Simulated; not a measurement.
# Zn_Si in SiO2 (P3_121), charge −2, part 2 of 2

How does the lattice of SiO2 (P3_121) respond to Zn_Si at charge −2, and which states lie at the filling edge? The model is a cell of 72 host atoms with 1 Si taken out and 1 Zn put in.

Plane-wave PAW DFT, r2SCAN; relaxation and single points of a defect supercell at fixed charge in a uniform background.

So far: Starting point; Relaxing the atoms, r2SCAN.

### 3. Single point on the relaxed structure

Level of this step: plane-wave PAW DFT, r2SCAN; single point of a charged defect supercell on the structure relaxed with r2SCAN; PAW set soft_1.

The relaxed structure is kept and the sampling changed to a 2×2×2 shifted mesh. This run also reports how far each state near the gap is spread.

The sampling is now a 2×2×2 shifted mesh.

qm2.point/input.yaml

```yaml
crystal:
  checkpoint: "../qm2.relax.run"
  host: checkpoint
total_charge: -2
basis:
  ecutwfc: 500
  xc_grid: 2
hamiltonian:
  xc: r2scan
  pseudopotentials: { kind: paw, paw: { folder: soft_1 } }
kpoints:
  mp_grid: { grid: [2, 2, 2], shift: [0.5, 0.5, 0.5] }
scf:
  occupations: { method: fermi_dirac, width: 0.01 }
  max_iter: 100
output:
  forces: true
  eigenvalues: true
  charged_corrections:
    epsilon: [2.49, 2.49, 2.52]
    static_epsilon: [4.64, 4.64, 4.86]
    defect_position: [0.265514, 0.265514, 0.5]
  eigenstates: { localisation: true }
  populations: true
  band_densities: [{ bands: [v1, v1] }, { bands: [c1, c1] }]
  write_density: true
  write_potential: true
  volumetric_format: npy
  elf: true
checkpoint:
  read: "../qm2.relax.run"
  write: "../qm2.point.run"
  compress: false
  write_wavefunctions: false
  write_every: 100000
```

The run is started by

```
dft run input.yaml --threads 4 --pin off --max-ram 15073MiB --backend cpu --events-out ev --progress --plain --runs-dir out
```

Numbers of over 12 decimals in the logs are rounded to 6 here.

The log of the run:

```text
[...]
crystal.checkpoint: the structure is that of <dir>, a `relax` run, at its step 9: its result, under r2scan at a charge of -2 e; 72 atoms read, 0 with a starting moment; crystal.structure_sha256 for this input is
[...]
Crystal: 72 atoms, lattice volume = 908.797 Å³
Basis set: ecut = 500 eV, 23025 PW (Γ), exchange–correlation on 144×144×160 points (8 copies of the dense FFT grid, shifted against one another)
Bands: 269, of which v1, the nominal top of the filled ones, is band 197 counted from 1 (196 counted from 0)
Symmetry: 1 space group operations
[...]
k-points: 4 of 8 (time reversal used)
[...]
Stability of the state it starts from, as read at its close in the unpolarized treatment: not read negative (Ritz values of 1 − χ₀K, real part plus size of imaginary part, from 0.99 to 1.5, by its mixing steps under no symmetry)
[...]
SCF iter   4: F=-45392.829525 eV  HF=-45392.829525 eV  |F-HF|=8.69e-9  |Δ(HF+E_count)|=   4.39e-8  Δρ=2.22e-6  dr2=4.38e-8  dr2_τ=2.37e-9  ethr=2.54e-11  ⟨swp⟩=13.0  Hψ=8716  notcnv=0
SCF 1 converged in 4 iterations: F = -45392.829525 eV  dr2 = 4.38e-8
[...]
SCF converged after 4 iterations
Free energy (F): -45392.829525 eV
[...]
Internal energy: -45392.829525 eV  (E = F + TS)
E sigma→0 (E₀):  -45392.829525 eV
Fermi energy:    6.364578 eV
[...]
--- Forces (eV/Å), atoms counted from 1 ---
  atom   1  Si    -0.00142362    -0.00205340    -0.00049360
  atom   2  Si     0.00073244    -0.00430458     0.00343532
  [... 1 atom left out ...]
  atom   4  O      0.00182506    -0.00328568     0.00148035
  [... 4 atoms left out ...]
  atom   9  O      0.00023909    -0.00107783    -0.00383122
  atom  10  Zn    -0.00009548    -0.00052072     0.00070696
  [... 1 atom left out ...]
  atom  12  Si    -0.00413193    -0.00057941    -0.00293416
  [... 1 atom left out ...]
  atom  14  O     -0.00112019    -0.00042318     0.00286657
  [... 1 atom left out ...]
  atom  16  O     -0.00329792     0.00016599    -0.00235578
  [... 13 atoms left out ...]
  atom  30  Si    -0.00011170    -0.00235529    -0.00486468
  [... 1 atom left out ...]
  atom  32  O      0.00008504    -0.00151444     0.00021830
  [... 5 atoms left out ...]
  atom  38  Si    -0.00126316    -0.00139136     0.00564269
  [... 34 atoms left out ...]
  max |Σ_I F_I| component: 2.51e-3 eV/Å
[...]
F Makov-Payne    = n/a  (the rows are of the electrons' constant alone; dft place-levels tells what screens the charge)
[...]
--- Band table (eV) ---
[...]
[... further k-points left out ...]
--- Löwdin populations: 72 sites ---
  site symbol       q [e]
     0     Si      2.2093
     1     Si      2.2770
  [... 1 atom left out ...]
     3      O      6.9775
  [... 4 atoms left out ...]
     8      O      6.9800
     9     Zn     10.4291
  [... 1 atom left out ...]
    11     Si      2.2771
  [... 1 atom left out ...]
    13      O      6.9801
  [... 1 atom left out ...]
    15      O      6.9775
  [... 13 atoms left out ...]
    29     Si      2.2759
  [... 1 atom left out ...]
    31      O      6.8016
  [... 5 atoms left out ...]
    37     Si      2.2759
  [... 34 atoms left out ...]
  spilling = 0.013476 (of n_electrons = 394.000000)
--- Band densities, each state counted as filled ---
  window                                       electrons  max residual (eV)  cut levels
  bands: [v1, v1]                               2.000000             3.2e-9           0
  bands: [c1, c1]                               2.000000             8.1e-5           0
```

The job ended after 87 s (4 threads of Intel Xeon Platinum 8259CL at 2.50GHz (Skylake/Cascade Lake), shared host; peak memory 5.7 GiB).

Under r2SCAN at a 2×2×2 shifted mesh the largest force component on this structure is 0.01 eV/Å.

States next to the filling edge at the first k-point, on the run's own zero (eigenstates.tsv). The participation number counts the atoms that a state is spread over, of 72; bands count from 0.

```tsv
spin	band	energy (eV)	occupation	participation	largest share on	share
both	191	3.003	2.00	7.5	O9	0.17
both	192	3.156	2.00	5.3	O16	0.28
both	193	3.338	2.00	6.4	O9	0.24
both	194	3.462	2.00	6.7	Zn10	0.21
both	195	3.723	2.00	6.3	Zn10	0.24
both	196	3.785	2.00	6.2	Zn10	0.25
both	197	9.368	0.00	64.0	O61	0.03
both	198	10.096	0.00	54.1	O18	0.04
both	199	10.111	0.00	55.7	O25	0.04
both	200	10.300	0.00	62.1	O50	0.03
both	201	10.830	0.00	58.9	O27	0.03
```

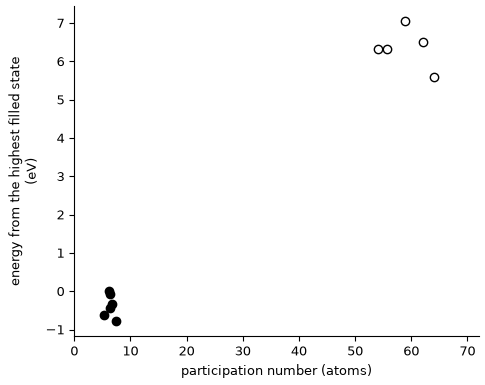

States next to the filling edge at the first k-point: energy against spread. Filled marks are occupied, open marks empty.

Under r2SCAN at the first k-point of a 2×2×2 shifted mesh, the highest filled state is spread over 6 of 72 atoms, and the lowest empty one, 5.58 eV above it, is spread over 64 of 72 atoms.

Löwdin populations of the atoms near the centre, and their excess over far atoms of the same element, which can also hold differences between inequivalent host sites (the log counts sites from 0):

```tsv
atom	distance from the centre (Å)	electrons	excess
Zn10	0.17	10.429	-
O16	1.82	6.977	0.177
O4	1.83	6.977	0.177
O9	2.00	6.980	0.180
O14	2.01	6.980	0.180
Si12	2.99	2.277	0.064
Si2	3.00	2.277	0.064
Si38	3.15	2.276	0.063
```

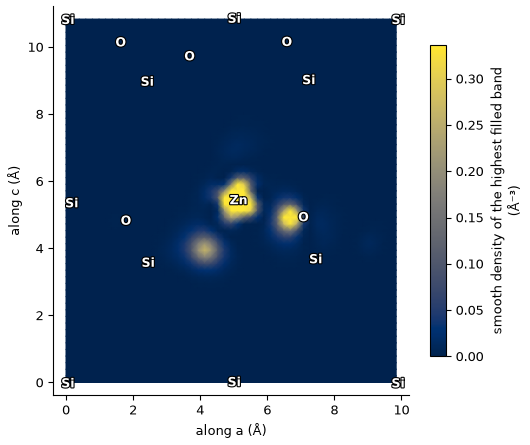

Smooth density of the highest filled band in the ac plane at fractional y = 0.266, through the centre, with atoms of Si and O and Zn within 0.45 Å of it.

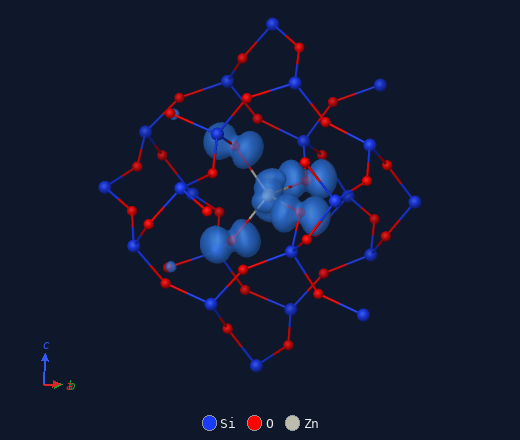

Surface of smooth density of the highest filled band = 0.045 Å⁻³, which holds about 70 % of the integral of its size. Atoms within 5.5 Å of the centre are drawn.

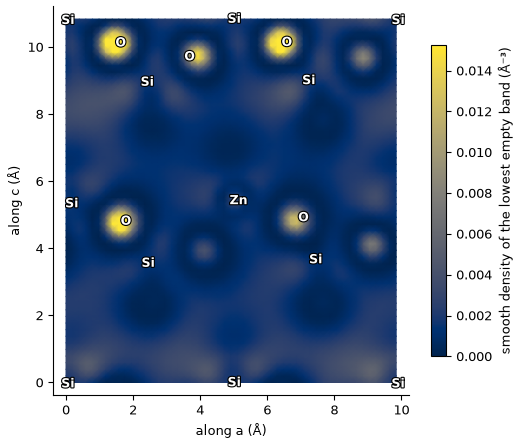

Smooth density of the lowest empty band in the ac plane at fractional y = 0.266, through the centre, with atoms of Si and O and Zn within 0.45 Å of it.

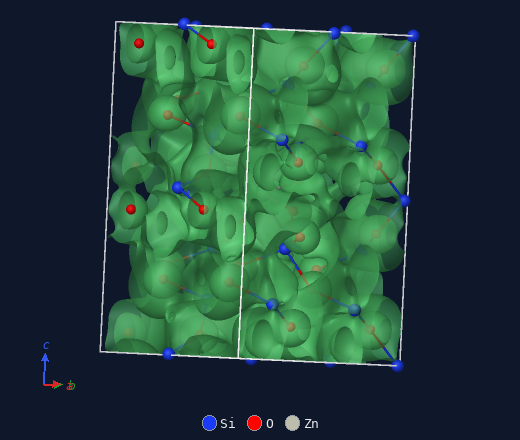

Surface of smooth density of the lowest empty band = 0.002 Å⁻³, which holds about 70 % of the integral of its size. Bonds to atoms that aren't drawn are left out.

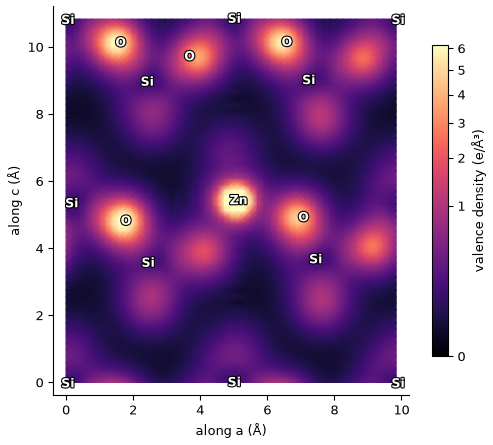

Valence density in the ac plane at fractional y = 0.266, through the centre, with atoms of Si and O and Zn within 0.45 Å of it. It is the smooth field of the valence electrons, not physical close to the nuclei. The colour scale is stretched toward low values.

From the caveats of place-levels on the r2SCAN run of this state at a 2×2×2 shifted mesh, each cut to its opening words:

- charge −2: it parts from the run at its places by a charge that spreads by about 2.3 Å along one vector (1.9 Å or more is wide), by its potential at epsilon [2.49, 2.49, [...]
- charge −2: its alignment with the host at atomic sites is doubtful: the mean over the far sites moves by -0.1075 eV from their farther parts to their nearer, more than [...]
- charge −2: its displacements don't fall off away from the defect: farther atoms stand 0.074 Å off the host's places

### 4. Results

```yaml
charge: −2
total_moment: none, the run has no spin polarisation
energy_gained_in_the_first_finished_relaxation_of_this_state_as_set_up: 9.69 eV, from the randomly displaced start
largest_displacement_from_the_ideal_sites: 0.48 Å
neighbours_of_zn10: O 1.90, O 1.90, O 1.92, O 1.92, Si 3.08, Si 3.08, Si 3.10, Si 3.10 Å
move_of_zn10_off_its_site: 0.17 Å
highest_filled_state_at_the_first_k_point: spread over 6 of 72 atoms
lowest_empty_state_at_the_first_k_point: 5.58 eV above it, spread over 64 of 72 atoms
```

In words: At charge −2 the cell relaxes by 9.69 eV from its start (a figure that depends in part on that start) in its first finished relaxation; after the last one (r2SCAN) atoms stand up to 0.48 Å from the ideal sites; at the first k-point the highest filled state is spread over 6 of 72 atoms and the lowest empty one lies 5.58 eV above it. place-levels (r2SCAN) holds charge −2 at 0 μB, and puts (−1/−2) at 2.75 eV above the valence top, with a gap of 6.60 eV. The energy fell by 9.689 eV from the randomly displaced start; against the sites as typed, O9 ends farthest off, by 0.48 Å, once the mean shift is taken out. Against a neutral run at the same places, place-levels reads the difference in charge as wide (2.31 Å where it is widest against the cell, wide from 1.88 Å); the carrier so read can be that of either run. Keep in mind: r2SCAN makes the gap too small and tends to spread out bound carriers.

[Logs are printed without paths, hosts, clocks, repeated set-up lines and the standing remarks that a program may print on its own settings, such as how far it seeks lower states.]

[Hosts, paths, dates, database ids (printed as entryN), source tags and the programs' standing remarks are cut or masked in the printed files.]

[A defect's name tells the site on which it was built; relaxed atoms can leave that site.]

[For some hosts the program warned that the k-mesh of the response run may be too coarse for force constants and the static dielectric constant; such warnings are not shown here.]
